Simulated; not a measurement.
Run report: Al9N, single-point calculation (part 1 of 2)

- system: Al9N (slab, 10 atoms in the cell)
- method: DFT PBE, scalar-relativistic, plane waves, PAW, PAW set soft_1, spin-polarised

The structure derives from a Materials Project entry. Figures and captions count atoms from 1; the log counts them from 0 in places.

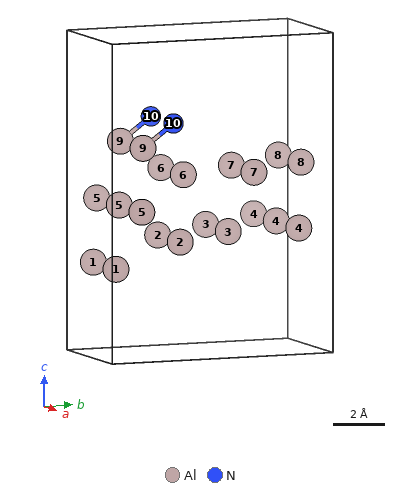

**Figure 1.** The structure (ball-and-stick view of the 2 × 1 repeat of the cell, with the vacuum cut short, seen slightly off an axis; atoms are numbered from 1 in the order of the input).

**Input file**
```yaml
crystal:
  lattice:
    - [2.8535431553, 0.0, 0.0]
    - [-1.4267715776, 9.701484238, 0.0]
    - [0.0, 0.0, 21.7903703519]
  atoms:
    - { symbol: Al, position: [0.5324432082, 0.0648864163, 0.1835673252] }
    - { symbol: Al, position: [0.6709612116, 0.3419224231, 0.2292626118] }
    - { symbol: Al, position: [0.2986648122, 0.5973296244, 0.2384016691] }
    - { symbol: Al, position: [0.9263684129, 0.8527368258, 0.2475407265] }
    - { symbol: Al, position: [0.0639544186, 0.1277109169, 0.2937138811] }
    - { symbol: Al, position: [0.1995835202, 0.4042231294, 0.3452563323] }
    - { symbol: Al, position: [0.8288001075, 0.6596656514, 0.3524469388] }
    - { symbol: Al, position: [0.4526153831, 0.9110819252, 0.3607551948] }
    - { symbol: Al, position: [0.5924854486, 0.1814072004, 0.4034061932] }
    - { symbol: "N", position: [0.7174854486, 0.3064072004, 0.4479212695], spin: 3.0 }
basis:
  ecutwfc: 420
kpoints:
  mp_grid: { grid: [9, 3, 1] }
hamiltonian:
  xc: pbe
  pseudopotentials: { kind: paw, paw: { folder: soft_1 } }
scf:
  occupations: { method: gaussian, width: 0.1 }
output:
  forces: true
  eigenvalues: true
  populations: true
  write_density: true
  write_potential: true
  elf: true
  volumetric_format: npy
magnetization:
  spin_polarized: true
efield:
  axis: 3
  dipole_correction: true
  ramp_width: 0.04
```

Machine: 1 thread of Arm Neoverse V1, 112 GiB of memory available, shared host.

Run as:
```bash
dft run input.yaml --threads 1 --pin off --max-ram 3072MiB --backend cpu --events-out ev --progress --plain --runs-dir out
```

**The program's output**
```
Engine: dft, aarch64-unknown-linux-gnu
Pseudopotentials: kind: paw
Pseudopotential: Al, paw, valence charge 3, recommended cutoff 420 eV (normal), [file]
Pseudopotential: N, paw, valence charge 5, recommended cutoff 420 eV (normal), [file]
Functional definition: PBE
  parameter kappa = 0.804
  parameter beta = 0.06672455060314922
  exchange = pbe_x(kappa = kappa, mu = beta*pi^2/3)
  correlation = pbe_c(beta = beta)
Crystal: 10 atoms, lattice volume = 603.236 Å³
Basis set: ecut = 420 eV, 11813 PW (Γ), exchange–correlation on 40×144×300 points (8 copies of the dense FFT grid, shifted against one another)
Bands: 28, of which v1, the nominal top of the filled ones, is band 16 counted from 1 (15 counted from 0)
Symmetry: 1 space group operations
k-points: 14 of 27 (time reversal used)
Non-local potential: Al, projectors of the file, l = 0: 2, l = 1: 2, l = 2: 1
Non-local potential: N, projectors of the file, l = 0: 2, l = 1: 2, l = 2: 1
PAW form: soft (Blöchl's): semilocal exchange-correlation on the pseudo side does not see the compensation charge
PAW one-centre angular grid: Al, 110 points (default); XC on 64 Gauss nodes
PAW one-centre angular grid: N, 110 points (default); XC on 64 Gauss nodes
Initial density: superposition of atomic densities (neutral atoms: chi_scale 0, normalization atom)
Starting moments: Σ|m| = 3 μB on 1 of 10 sites
Initial wavefunctions: pseudopotential atomic-orbital guess
Functional: x = pbe(κ = 0.804, μ = 0.2195149727645171), c = pbe(β = 0.06672455060314922)
SCF iter   1: F=—  HF=-5217.856086 eV  |F-HF|=—  |Δ(HF+E_count)|=         —  Δρ=4.60e-2 (↑9.52e-3 ↓4.60e-2)  dr2=3.69e1  dr2_m=3.19e0  M=0.419 μB ∫|m|=0.869 μB  β_m=0.30  ethr=3.10e-3  p=0.000 e·Å  D=8.41e-8 V/Å  ΔV_dip=-0.00 eV  dr2_dipole=5.56e0  V_vac-E_F(+/−)=6.52/6.52 eV  ⟨swp⟩=9.7  Hψ=5383  notcnv=0  defer=1
efield: sawtooth ramp at fractional position 0.7957 (placed from the atoms, in the widest stretch of the axis that holds none; the zero of the levels goes with the place), width 0.0400; the density the first Hamiltonian is built on has a dipole p = 0.000 e·Å; the dipole correction subtracts the counter field D = 8.41e-8 V/Å, which shifts the + side's vacuum level by -0.00 eV against the − side's; the planar-averaged density in the ramp window peaks in size at 4.2e-7 e/Å³
preconditioner: auto → LDOS  [metal: Δε(μ)=0.005 eV  Ē_g=6.710 eV  σ=0.100 eV  W_gap=0.03  n_scr=46 (ndim 8)  ℏωp=8.3 eV  f_vac=0.572  D(μ)=5.99/eV (n_scr^D=32)]
spin=Collinear: LDOS preconditioning applied to the charge; magnetization (m = ρ↑ − ρ↓) channel mixes plain (no charge-response kernel on spin).
SCF iter   2: F=—  HF=-5216.454998 eV  |F-HF|=—  |Δ(HF+E_count)|=    1.40e0  Δρ=2.95e-2 (↑6.14e-3 ↓2.95e-2)  dr2=1.91e1  dr2_m=1.16e0  M=0.498 μB ∫|m|=0.879 μB  β_m=0.30  ethr=3.10e-3  p=-0.060 e·Å  D=-1.80e-2 V/Å  ΔV_dip=0.39 eV  dr2_dipole=3.20e0  V_vac-E_F(+/−)=6.38/5.99 eV  ⟨swp⟩=2.2  Hψ=1569  notcnv=0  defer=117  κ⁻¹=1.0e0(r=1)
SCF iter   3: F=—  HF=-5215.733113 eV  |F-HF|=—  |Δ(HF+E_count)|=   7.22e-1  Δρ=2.08e-2 (↑2.08e-2 ↓1.36e-2)  dr2=2.38e1  dr2_m=1.62e-1  M=1.274 μB ∫|m|=1.495 μB  β_m=0.30  ethr=3.10e-3  p=-0.260 e·Å  D=-7.79e-2 V/Å  ΔV_dip=1.70 eV  dr2_dipole=3.46e0  V_vac-E_F(+/−)=5.87/4.17 eV  ⟨swp⟩=3.9  Hψ=2180  notcnv=0  defer=117  κ⁻¹=2.9e-3(r=2)
SCF iter   4: F=—  HF=-5214.789578 eV  |F-HF|=—  |Δ(HF+E_count)|=   9.44e-1  Δρ=1.05e-2 (↑1.05e-2 ↓3.69e-3)  dr2=1.98e0  dr2_m=1.48e-1  M=0.772 μB ∫|m|=1.251 μB  β_m=0.30  ethr=3.10e-3  p=-0.200 e·Å  D=-5.99e-2 V/Å  ΔV_dip=1.30 eV  dr2_dipole=1.26e-1  V_vac-E_F(+/−)=5.97/4.67 eV  ⟨swp⟩=2.0  Hψ=1175  notcnv=0  defer=117  κ⁻¹=1.7e-4(r=3)
SCF iter   5: F=—  HF=-5214.795394 eV  |F-HF|=—  |Δ(HF+E_count)|=   5.82e-3  Δρ=5.98e-3 (↑4.06e-3 ↓5.98e-3)  dr2=2.08e-1  dr2_m=1.32e-1  M=0.743 μB ∫|m|=1.118 μB  β_m=0.30  ethr=3.10e-3  p=-0.200 e·Å  D=-6.00e-2 V/Å  ΔV_dip=1.31 eV  dr2_dipole=4.39e-2  V_vac-E_F(+/−)=5.92/4.62 eV  ⟨swp⟩=2.1  Hψ=922  notcnv=0  defer=117  κ⁻¹=1.5e-4(r=4)
SCF iter   6: F=—  HF=-5214.833075 eV  |F-HF|=—  |Δ(HF+E_count)|=   3.77e-2  Δρ=4.42e-3 (↑3.49e-3 ↓4.42e-3)  dr2=2.84e-2  dr2_m=8.37e-2  M=0.712 μB ∫|m|=1.065 μB  β_m=0.30  ethr=6.49e-4  p=-0.228 e·Å  D=-6.83e-2 V/Å  ΔV_dip=1.49 eV  dr2_dipole=4.14e-3  V_vac-E_F(+/−)=5.84/4.35 eV  ⟨swp⟩=1.6  Hψ=971  notcnv=0  defer=134  κ⁻¹=2.0e-5(r=5)
SCF iter   7: F=—  HF=-5214.862387 eV  |F-HF|=—  |Δ(HF+E_count)|=   2.93e-2  Δρ=3.41e-3 (↑3.41e-3 ↓3.41e-3)  dr2=2.50e-3  dr2_m=6.36e-2  M=0.658 μB ∫|m|=0.993 μB  β_m=0.30  ethr=8.88e-5  p=-0.243 e·Å  D=-7.28e-2 V/Å  ΔV_dip=1.59 eV  dr2_dipole=4.86e-5  V_vac-E_F(+/−)=5.84/4.26 eV  ⟨swp⟩=2.2  Hψ=1035  notcnv=0  defer=134  κ⁻¹=2.8e-6(r=6)
SCF iter   8: F=—  HF=-5214.883899 eV  |F-HF|=—  |Δ(HF+E_count)|=   2.15e-2  Δρ=3.30e-3 (↑2.70e-3 ↓3.30e-3)  dr2=7.06e-3  dr2_m=4.94e-2  M=0.617 μB ∫|m|=0.930 μB  β_m=0.30  ethr=7.83e-6  p=-0.246 e·Å  D=-7.37e-2 V/Å  ΔV_dip=1.61 eV  dr2_dipole=1.17e-3  V_vac-E_F(+/−)=5.86/4.25 eV  ⟨swp⟩=2.0  Hψ=1122  notcnv=0  defer=134  κ⁻¹=1.2e-6(r=7)
SCF iter   9: F=—  HF=-5214.899778 eV  |F-HF|=—  |Δ(HF+E_count)|=   1.59e-2  Δρ=2.85e-3 (↑2.56e-3 ↓2.85e-3)  dr2=2.09e-3  dr2_m=4.02e-2  M=0.570 μB ∫|m|=0.865 μB  β_m=0.30  ethr=7.83e-6  p=-0.249 e·Å  D=-7.48e-2 V/Å  ΔV_dip=1.63 eV  dr2_dipole=3.80e-4  V_vac-E_F(+/−)=5.86/4.23 eV  ⟨swp⟩=2.1  Hψ=1143  notcnv=0  defer=131  κ⁻¹=3.8e-7(r=8)
SCF iter  10: F=—  HF=-5214.912839 eV  |F-HF|=—  |Δ(HF+E_count)|=   1.31e-2  Δρ=2.66e-3 (↑2.46e-3 ↓2.66e-3)  dr2=2.72e-3  dr2_m=3.50e-2  M=0.520 μB ∫|m|=0.797 μB  β_m=0.30  ethr=6.54e-6  p=-0.249 e·Å  D=-7.47e-2 V/Å  ΔV_dip=1.63 eV  dr2_dipole=2.64e-4  V_vac-E_F(+/−)=5.86/4.24 eV  ⟨swp⟩=2.0  Hψ=1087  notcnv=0  defer=131  κ⁻¹=3.0e-7(r=8)
SCF iter  11: F=—  HF=-5214.923875 eV  |F-HF|=—  |Δ(HF+E_count)|=   1.10e-2  Δρ=2.57e-3 (↑2.57e-3 ↓2.30e-3)  dr2=4.42e-3  dr2_m=3.04e-2  M=0.475 μB ∫|m|=0.735 μB  β_m=1.04  ethr=6.54e-6  p=-0.250 e·Å  D=-7.51e-2 V/Å  ΔV_dip=1.64 eV  dr2_dipole=4.45e-5  V_vac-E_F(+/−)=5.86/4.23 eV  ⟨swp⟩=2.0  Hψ=1101  notcnv=0  defer=132
Mixer restart at iter 11: flushing history
spin-set hold released at iteration 11 (site moments contracting): the magnetisation degrees of freedom join the quasi-Newton model from the next iteration; the mixer history was flushed
SCF iter  12: F=—  HF=-5214.944381 eV  |F-HF|=—  |Δ(HF+E_count)|=   2.05e-2  Δρ=1.51e-3 (↑1.51e-3 ↓1.35e-3)  dr2=3.57e-3  dr2_m=9.03e-3  M=0.377 μB ∫|m|=0.583 μB  β_m=0.52  ethr=6.54e-6  p=-0.252 e·Å  D=-7.55e-2 V/Å  ΔV_dip=1.64 eV  dr2_dipole=8.98e-5  V_vac-E_F(+/−)=5.88/4.24 eV  ⟨swp⟩=3.1  Hψ=1417  notcnv=0  defer=132
density mixer auto → msr1: a metal under ldos (density of states about μ 0.98 of a free-electron gas's, 46 screened modes)
SCF iter  13: F=—  HF=-5214.958329 eV  |F-HF|=—  |Δ(HF+E_count)|=   1.39e-2  Δρ=4.40e-4 (↑3.98e-4 ↓4.40e-4)  dr2=2.15e-3  dr2_m=8.03e-4  M=0.267 μB ∫|m|=0.408 μB  β_m=0.76  ethr=6.54e-6  p=-0.256 e·Å  D=-7.68e-2 V/Å  ΔV_dip=1.67 eV  dr2_dipole=4.25e-4  V_vac-E_F(+/−)=5.92/4.25 eV  ⟨swp⟩=3.1  Hψ=1600  notcnv=0  defer=134
SCF iter  14: F=—  HF=-5214.964575 eV  |F-HF|=—  |Δ(HF+E_count)|=   6.25e-3  Δρ=3.51e-4 (↑3.51e-4 ↓2.79e-4)  dr2=2.54e-4  dr2_m=4.26e-4  M=0.221 μB ∫|m|=0.324 μB  β_m=0.79  ethr=6.54e-6  p=-0.259 e·Å  D=-7.77e-2 V/Å  ΔV_dip=1.69 eV  dr2_dipole=2.29e-6  V_vac-E_F(+/−)=5.94/4.25 eV  ⟨swp⟩=2.0  Hψ=1147  notcnv=0  defer=134
SCF iter  15: F=—  HF=-5214.965635 eV  |F-HF|=—  |Δ(HF+E_count)|=   1.06e-3  Δρ=1.40e-4 (↑1.40e-4 ↓9.98e-5)  dr2=6.99e-5  dr2_m=7.54e-5  M=0.182 μB ∫|m|=0.259 μB  β_m=0.89  ethr=7.93e-7  p=-0.261 e·Å  D=-7.82e-2 V/Å  ΔV_dip=1.70 eV  dr2_dipole=7.28e-6  V_vac-E_F(+/−)=5.95/4.25 eV  ⟨swp⟩=3.1  Hψ=1506  notcnv=0  defer=134
SCF iter  16: F=—  HF=-5214.965778 eV  |F-HF|=—  |Δ(HF+E_count)|=   1.43e-4  Δρ=8.06e-5 (↑8.06e-5 ↓6.40e-5)  dr2=3.10e-5  dr2_m=2.74e-5  M=0.171 μB ∫|m|=0.239 μB  β_m=0.95  ethr=2.18e-7  p=-0.261 e·Å  D=-7.82e-2 V/Å  ΔV_dip=1.70 eV  dr2_dipole=4.49e-6  V_vac-E_F(+/−)=5.95/4.25 eV  ⟨swp⟩=2.0  Hψ=1153  notcnv=0  defer=134
SCF iter  17: F=—  HF=-5214.965853 eV  |F-HF|=—  |Δ(HF+E_count)|=   7.51e-5  Δρ=3.09e-5 (↑3.09e-5 ↓1.66e-5)  dr2=6.51e-6  dr2_m=2.27e-6  M=0.158 μB ∫|m|=0.216 μB  β_m=0.87  ethr=9.68e-8  p=-0.261 e·Å  D=-7.82e-2 V/Å  ΔV_dip=1.70 eV  dr2_dipole=5.55e-8  V_vac-E_F(+/−)=5.95/4.25 eV  ⟨swp⟩=3.2  Hψ=1465  notcnv=0  defer=134
SCF iter  18: F=—  HF=-5214.965857 eV  |F-HF|=—  |Δ(HF+E_count)|=   4.49e-6  Δρ=1.51e-5 (↑1.51e-5 ↓1.10e-5)  dr2=2.71e-7  dr2_m=9.08e-7  M=0.156 μB ∫|m|=0.213 μB  β_m=0.93  ethr=2.03e-8  p=-0.261 e·Å  D=-7.82e-2 V/Å  ΔV_dip=1.70 eV  dr2_dipole=1.47e-8  V_vac-E_F(+/−)=5.95/4.25 eV  ⟨swp⟩=2.0  Hψ=1127  notcnv=0  defer=134
SCF iter  19: F=—  HF=-5214.965859 eV  |F-HF|=—  |Δ(HF+E_count)|=   2.23e-6  Δρ=6.25e-6 (↑3.98e-6 ↓6.25e-6)  dr2=2.97e-7  dr2_m=1.22e-7  M=0.154 μB ∫|m|=0.211 μB  β_m=0.96  ethr=3.13e-10  p=-0.261 e·Å  D=-7.82e-2 V/Å  ΔV_dip=1.70 eV  dr2_dipole=1.21e-8  V_vac-E_F(+/−)=5.95/4.25 eV  ⟨swp⟩=27.2  Hψ=8656  notcnv=0
SCF iter  20: F=—  HF=-5214.965860 eV  |F-HF|=—  |Δ(HF+E_count)|=   3.16e-7  Δρ=1.86e-6 (↑1.86e-6 ↓1.46e-6)  dr2=3.47e-8  dr2_m=1.19e-8  M=0.154 μB ∫|m|=0.211 μB  β_m=0.96  ethr=3.13e-10  p=-0.261 e·Å  D=-7.82e-2 V/Å  ΔV_dip=1.70 eV  dr2_dipole=1.41e-9  V_vac-E_F(+/−)=5.95/4.25 eV  ⟨swp⟩=10.1  Hψ=5499  notcnv=0
SCF iter  21: F=—  HF=-5214.965860 eV  |F-HF|=—  |Δ(HF+E_count)|=   5.80e-8  Δρ=4.47e-7 (↑3.99e-7 ↓4.47e-7)  dr2=5.92e-10  dr2_m=8.52e-10  M=0.154 μB ∫|m|=0.211 μB  β_m=0.98  ethr=1.08e-10  p=-0.261 e·Å  D=-7.82e-2 V/Å  ΔV_dip=1.70 eV  dr2_dipole=3.65e-13  V_vac-E_F(+/−)=5.95/4.25 eV  ⟨swp⟩=10.9  Hψ=4804  notcnv=0
SCF iter  22: F=—  HF=-5214.965860 eV  |F-HF|=—  |Δ(HF+E_count)|=   5.21e-9  Δρ=1.30e-7 (↑1.18e-7 ↓1.30e-7)  dr2=1.75e-10  dr2_m=6.35e-11  M=0.154 μB ∫|m|=0.211 μB  β_m=0.96  ethr=1.85e-12  p=-0.261 e·Å  D=-7.82e-2 V/Å  ΔV_dip=1.70 eV  dr2_dipole=1.22e-11  V_vac-E_F(+/−)=5.95/4.25 eV  ⟨swp⟩=9.1  Hψ=4090  notcnv=0
SCF iter  23: F=-5214.965860 eV  HF=-5214.965860 eV  |F-HF|=1.18e-10  |Δ(HF+E_count)|=  9.65e-10  Δρ=4.97e-8 (↑4.97e-8 ↓4.30e-8)  dr2=1.93e-11  dr2_m=8.51e-12  M=0.154 μB ∫|m|=0.211 μB  ethr=1.00e-12  p=-0.261 e·Å  D=-7.82e-2 V/Å  ΔV_dip=1.70 eV  dr2_dipole=8.31e-14  V_vac-E_F(+/−)=5.95/4.25 eV  ⟨swp⟩=7.7  Hψ=3681  notcnv=0
SCF 1 converged in 23 iterations: F = -5214.965860 eV  dr2 = 1.93e-11
  greatest PAW one-centre occupation: 0.848 electrons in one spin orbital (limit 2), on the N atom at site 9 (counted from 0), in its partial waves of l = 0
```

The PBE single point behind this (10 atoms in its input) took 2.8 min of wall time on one thread of Arm Neoverse V1. The machine was shared, so the time is rough. The program was a development build.
